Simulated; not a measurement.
# C₂H₇AlO: single points with varied inputs

How do the results and run time of C₂H₇AlO respond when the settings are drawn wide?

Method: the settings change from run to run; program: unnamed code, Gaussian basis.

### 1 The geometry

The structure was relaxed beforehand with PBE0-D4 in a triple-zeta def2 set.

SMILES `CO[CH2][AlH2]`, 11 atoms, charge 0, spin multiplicity 1.

Atoms are counted from 1 here; the program's logs count them from 0.

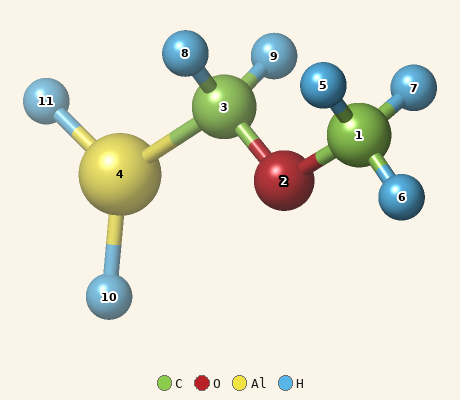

The structure; carbon green, oxygen red, aluminium yellow, hydrogen blue; atoms are numbered from 1 in the order of the file.

Coordinates:

```mol
C2H7AlO
  3D, bonds by distance, orders not assigned

 11 10  0  0  0  0  0  0  0  0999 V2000
   -0.2499    1.8416    0.2403 C   0  0
    0.0927    0.6926   -0.4840 O   0  0
   -0.0347   -0.4899    0.2755 C   0  0
    0.4588   -2.0764   -0.7846 Al  0  0
    0.3957    1.9668    1.1213 H   0  0
   -0.1237    2.7021   -0.4187 H   0  0
   -1.2939    1.8025    0.5830 H   0  0
    0.5912   -0.4397    1.1865 H   0  0
   -1.0672   -0.6013    0.6569 H   0  0
    0.9334   -1.9646   -2.2923 H   0  0
    0.3629   -3.4907   -0.0632 H   0  0
  1  2  8  0
  2  3  8  0
  3  4  8  0
  1  5  8  0
  1  6  8  0
  1  7  8  0
  3  8  8  0
  3  9  8  0
  4 10  8  0
  4 11  8  0
M  END
```

### 2 B3LYP5/pcseg-2

Set apart from the defaults: charge +1, multiplicity 2, high accuracy.

Input file in.yaml:

```yaml
crystal:
  periodic: [false, false, false]
  atoms:
    - {symbol: C, position_ang: [-0.249938, 1.841615, 0.240270]}
    - {symbol: O, position_ang: [0.092658, 0.692626, -0.484025]}
    - {symbol: C, position_ang: [-0.034699, -0.489856, 0.275528]}
    - {symbol: Al, position_ang: [0.458765, -2.076388, -0.784608]}
    - {symbol: H, position_ang: [0.395707, 1.966820, 1.121318]}
    - {symbol: H, position_ang: [-0.123652, 2.702056, -0.418662]}
    - {symbol: H, position_ang: [-1.293867, 1.802454, 0.582977]}
    - {symbol: H, position_ang: [0.591169, -0.439665, 1.186456]}
    - {symbol: H, position_ang: [-1.067232, -0.601281, 0.656855]}
    - {symbol: H, position_ang: [0.933432, -1.964555, -2.292274]}
    - {symbol: H, position_ang: [0.362858, -3.490726, -0.063235]}
basis:
  gaussian: {orbitals: pcseg-2}
total_charge: 1
magnetization: {spin_polarized: true, initial_magnetization: 1}
hamiltonian: {xc: {name: B3LYP5}}
accuracy: high
```

Launch:

```bash
$ dft run in.yaml --threads 2 --pin off --events-out ev --progress --plain --max-ram 4352MiB
```

Output:

```text
Functional definition: B3LYP5
  name "B3LYP5"
  cite "Stephens, Devlin, Chabalowski & Frisch, J. Phys. Chem. 98, 11623 (1994) doi:10.1021/j100096a001"
  cite "Becke, Phys. Rev. A 38, 3098 (1988) doi:10.1103/PhysRevA.38.3098"
  cite "Lee, Yang & Parr, Phys. Rev. B 37, 785 (1988) doi:10.1103/PhysRevB.37.785"
  cite "Vosko, Wilk & Nusair, Can. J. Phys. 58, 1200 (1980) doi:10.1139/p80-159"
  parameter a0 = 0.2
  parameter ax = 0.72
  parameter ac = 0.81
  exchange = (1 - a0 - ax)*slater_x + ax*b88_x + a0*exact_x
  correlation = (1 - ac)*vwn5_c + ac*lyp_c
4133 factors; integrals over basis functions are off by at most 2.6e-8 eV
mean field evaluation 1: about -10798.7115 eV, gradient 6.7e1 eV
mean field evaluation 2: about -10524.9500 eV, gradient 1.9e2 eV
mean field evaluation 4: about -10813.4742 eV, gradient 4.1e1 eV
mean field evaluation 8: about -10820.0488 eV, gradient 3.3e-1 eV
mean field evaluation 16: about -10820.2433 eV, gradient 7.7e-1 eV
mean field evaluation 32: about -10820.2590 eV, gradient 6.3e-7 eV
mean field evaluation 64: about -10820.2520 eV, gradient 6.5e-1 eV
mean field evaluation 96: about -10820.2074 eV, gradient 9.2e-1 eV
mean field -10820.25976280 eV, -397.6372120474 hartree, gradient 3.2e-8 eV, S^2 0.754610; 12 other end points of the search recorded, 0 dependent functions left out
reference -10820.25981132 eV, -397.6372138306 hartree; 20, 19 occupied and 202, 203 virtual orbitals, 4133 factors
Total energy: -10820.25981132 eV, -397.6372138306 hartree
```

It took 2 min on 2 threads of Arm Neoverse V1, shared host; peak memory 1.6 GiB.

⟨S²⟩ 0.755.

### 3 wB97X/def2-mTZVP

Set apart from the defaults: multiplicity 3, high accuracy.

in.yaml: that of step 2 with these lines changed.

```diff
@@ -15,6 +15,5 @@
 basis:
-  gaussian: {orbitals: pcseg-2}
-total_charge: 1
-magnetization: {spin_polarized: true, initial_magnetization: 1}
-hamiltonian: {xc: {name: B3LYP5}}
+  gaussian: {orbitals: def2-mTZVP}
+magnetization: {spin_polarized: true, initial_magnetization: 2}
+hamiltonian: {xc: {name: wB97X}}
 accuracy: high
```

The command is unchanged.

Output, shortened:

```text
Functional definition: wB97X
  name "wB97X"
  cite "Chai & Head-Gordon, J. Chem. Phys. 128, 084106 (2008) doi:10.1063/1.2834918"
  cite "Becke, J. Chem. Phys. 107, 8554 (1997) doi:10.1063/1.475007"
[...]
  # The coefficients of nought are those of the uniform gas.
[...]
      + exact_x_lr(omega)
[...]
      + integral(e_c_pw_opposite_spin*poly(b97_u_opposite, 1, cos1, cos2, cos3, cos4))
2247 factors; integrals over basis functions are off by at most 6.1e-9 eV
440 factors; integrals over basis functions are off by at most 2.6e-9 eV
[...]
mean field -10825.86144048 eV, -397.8430699052 hartree, gradient 5.4e-8 eV, S^2 2.003981; 4 other end points of the search recorded, 0 dependent functions left out
reference -10825.86143791 eV, -397.8430698109 hartree; 21, 19 occupied and 84, 86 virtual orbitals, 2247 factors
Total energy: -10825.86143791 eV, -397.8430698109 hartree
```

Wall time 52 s (2 threads of Arm Neoverse V1, shared host); peak memory 1.1 GiB.

⟨S²⟩ 2.004.

### 4 wB97X-V/aug-pcseg-2

Options: a point charge of -1.00 e beside it.

in.yaml: that of step 3 with these lines changed.

```diff
@@ -15,5 +15,4 @@
 basis:
-  gaussian: {orbitals: def2-mTZVP}
-magnetization: {spin_polarized: true, initial_magnetization: 2}
-hamiltonian: {xc: {name: wB97X}}
-accuracy: high
+  gaussian: {orbitals: aug-pcseg-2, point_charges: [{charge: -1.00, position_ang: [5.215, 0.031, 0.600]}]}
+hamiltonian: {xc: {name: wB97X-V}}
+output: {forces: true}
```

Launched as before.

Output, shortened:

```text
Functional definition: wB97X-V
  name "wB97X-V"
  cite "Mardirossian & Head-Gordon, Phys. Chem. Chem. Phys. 16, 9904 (2014) doi:10.1039/C3CP54374A"
  cite "Becke, J. Chem. Phys. 107, 8554 (1997) doi:10.1063/1.475007"
  cite "Vydrov & Van Voorhis, J. Chem. Phys. 133, 244103 (2010) doi:10.1063/1.3521275"
[...]
      + integral(e_c_pw_opposite_spin*poly(b97_u_opposite, cos0, cos1)) + vv10(b, c)
1351 factors; their error is unknown
656 factors; integrals over basis functions are off by at most 2.6e-5 eV
[...]
mean field -10830.64322774 eV, -398.0187973456 hartree, gradient 6.2e-5 eV, S^2 0.000000; 0 other end points of the search recorded, 0 dependent functions left out
[...]
reference -10830.64322432 eV, -398.0187972200 hartree; 20, 20 occupied and 329, 329 virtual orbitals, 1351 factors
Total energy: -10830.64322432 eV, -398.0187972200 hartree
[...]
Atom 1 at     0.092658     0.692626    -0.484025 Å, force    -0.128513     0.088882    -0.234925 eV/Å
Atom 2 at    -0.034699    -0.489856     0.275528 Å, force    -0.035607    -0.320656     0.218908 eV/Å
Atom 3 at     0.458765    -2.076388    -0.784608 Å, force     0.500521     0.165419     0.074790 eV/Å
Atom 4 at     0.395707     1.966820     1.121318 Å, force     0.014467    -0.015652    -0.056497 eV/Å
Atom 5 at    -0.123652     2.702056    -0.418662 Å, force     0.020232     0.009106    -0.001249 eV/Å
Atom 6 at    -1.293867     1.802454     0.582977 Å, force    -0.070015    -0.028602    -0.002951 eV/Å
Atom 7 at     0.591169    -0.439665     1.186456 Å, force     0.036125    -0.010096    -0.109762 eV/Å
Atom 8 at    -1.067232    -0.601281     0.656855 Å, force    -0.087271     0.067828     0.000841 eV/Å
Atom 9 at     0.933432    -1.964555    -2.292274 Å, force    -0.156001    -0.061870     0.004833 eV/Å
Atom 10 at     0.362858    -3.490726    -0.063235 Å, force    -0.101746    -0.014437    -0.042267 eV/Å
Dipole moment:     0.118794     0.112164     0.302310 e Å
```

It took 32 s on 2 threads of Arm Neoverse V1, shared host; peak memory 1.2 GiB.

Largest force 0.532 eV/Å, dipole 1.65 D.

### 5 RPBE/aug-cc-pVTZ

Set apart from the defaults: atoms shaken by 0.03 Å, relativity set to none.

Input file in.yaml:

```yaml
crystal:
  periodic: [false, false, false]
  atoms:
    - {symbol: C, position_ang: [-0.246835, 1.768081, 0.215768]}
    - {symbol: O, position_ang: [0.058606, 0.695224, -0.423551]}
    - {symbol: C, position_ang: [-0.063164, -0.474979, 0.229716]}
    - {symbol: Al, position_ang: [0.476878, -2.094793, -0.769746]}
    - {symbol: H, position_ang: [0.430969, 1.998556, 1.070304]}
    - {symbol: H, position_ang: [-0.126044, 2.725981, -0.383140]}
    - {symbol: H, position_ang: [-1.248215, 1.783199, 0.586477]}
    - {symbol: H, position_ang: [0.556432, -0.451426, 1.211359]}
    - {symbol: H, position_ang: [-1.039653, -0.590980, 0.656365]}
    - {symbol: H, position_ang: [0.861155, -1.978169, -2.285877]}
    - {symbol: H, position_ang: [0.367978, -3.484016, -0.076557]}
basis:
  gaussian: {orbitals: aug-cc-pVTZ}
hamiltonian: {xc: {name: RPBE}, pseudopotentials: {relativity: none}}
output: {forces: true}
```

Same command.

Output, shortened:

```text
Functional definition: RPBE
  name "RPBE"
  cite "Hammer, Hansen & Nørskov, Phys. Rev. B 59, 7413 (1999) doi:10.1103/PhysRevB.59.7413"
  cite "Perdew, Burke & Ernzerhof, Phys. Rev. Lett. 77, 3865 (1996) doi:10.1103/PhysRevLett.77.3865"
[...]
1413 factors; their error is unknown
[...]
mean field -10831.48792723 eV, -398.0498394796 hartree, gradient 1.1e-5 eV, S^2 0.000000; 0 other end points of the search recorded, 0 dependent functions left out
[...]
reference -10831.48800448 eV, -398.0498423184 hartree; 20, 20 occupied and 329, 329 virtual orbitals, 1413 factors
Total energy: -10831.48800448 eV, -398.0498423184 hartree
Atom 0 at    -0.246835     1.768081     0.215768 Å, force     0.120295     5.884575     2.272318 eV/Å
Atom 1 at     0.058606     0.695224    -0.423551 Å, force     1.761959    -1.971075    -4.888169 eV/Å
Atom 2 at    -0.063164    -0.474979     0.229716 Å, force     1.430440    -2.085952     2.289642 eV/Å
Atom 3 at     0.476878    -2.094793    -0.769746 Å, force    -0.233786     0.377224    -0.186597 eV/Å
Atom 4 at     0.430969     1.998556     1.070304 Å, force     0.002407    -0.299685     0.385944 eV/Å
Atom 5 at    -0.126044     2.725981    -0.383140 Å, force    -0.164083    -0.987601    -0.132399 eV/Å
Atom 6 at    -1.248215     1.783199     0.586477 Å, force    -1.428228     0.007477     0.638597 eV/Å
Atom 7 at     0.556432    -0.451426     1.211359 Å, force    -0.220523    -0.105490    -0.715928 eV/Å
Atom 8 at    -1.039653    -0.590980     0.656365 Å, force    -1.499289    -0.279034     0.391132 eV/Å
Atom 9 at     0.861155    -1.978169    -2.285877 Å, force     0.215112     0.003889    -0.421659 eV/Å
Atom 10 at     0.367978    -3.484016    -0.076557 Å, force     0.015694    -0.544328     0.367119 eV/Å
Dipole moment:    -0.039165     0.022145     0.186601 e Å
```

Wall time 8 s (2 threads of Arm Neoverse V1, shared host); peak memory 0.53 GiB.

Largest force 6.309 eV/Å, dipole 0.92 D.

### 6 B3LYP/def2-mTZVP

This run has charge +1, multiplicity 2, atoms shaken by 0.15 Å, D4 dispersion, high accuracy.

Input file in.yaml:

```yaml
crystal:
  periodic: [false, false, false]
  atoms:
    - {symbol: C, position_ang: [-0.268288, 1.843937, 0.399230]}
    - {symbol: O, position_ang: [0.229593, 0.567065, -0.431737]}
    - {symbol: C, position_ang: [0.021060, -0.378961, 0.355100]}
    - {symbol: Al, position_ang: [0.282716, -2.338464, -1.074942]}
    - {symbol: H, position_ang: [0.503109, 2.134489, 1.204661]}
    - {symbol: H, position_ang: [-0.055965, 2.845666, -0.128050]}
    - {symbol: H, position_ang: [-1.186503, 1.651242, 0.612247]}
    - {symbol: H, position_ang: [0.699286, -0.329001, 1.277277]}
    - {symbol: H, position_ang: [-1.116740, -0.384055, 0.820751]}
    - {symbol: H, position_ang: [0.778791, -2.063104, -2.110746]}
    - {symbol: H, position_ang: [0.206267, -3.505448, -0.084985]}
basis:
  gaussian: {orbitals: def2-mTZVP}
total_charge: 1
magnetization: {spin_polarized: true, initial_magnetization: 1}
hamiltonian: {xc: {name: B3LYP}, dispersion: d4}
accuracy: high
```

The command is unchanged.

Output, shortened:

```text
Functional definition: B3LYP
  name "B3LYP"
  cite "Stephens, Devlin, Chabalowski & Frisch, J. Phys. Chem. 98, 11623 (1994) doi:10.1021/j100096a001"
  cite "Becke, Phys. Rev. A 38, 3098 (1988) doi:10.1103/PhysRevA.38.3098"
  cite "Lee, Yang & Parr, Phys. Rev. B 37, 785 (1988) doi:10.1103/PhysRevB.37.785"
  cite "Vosko, Wilk & Nusair, Can. J. Phys. 58, 1200 (1980) doi:10.1139/p80-159"
[...]
2228 factors; integrals over basis functions are off by at most 1.7e-8 eV
[...]
mean field -10820.31514139 eV, -397.6392471732 hartree, gradient 4.2e-8 eV, S^2 0.752308; 2 other end points of the search recorded, 0 dependent functions left out
reference -10820.31518961 eV, -397.6392489452 hartree; 20, 19 occupied and 85, 86 virtual orbitals, 2228 factors
Total energy: -10820.54973330 eV, -397.6478682667 hartree
```

It took 12 s on 2 threads of Arm Neoverse V1, shared host; peak memory 0.54 GiB.

⟨S²⟩ 0.752.

[end of part 1 of 2]
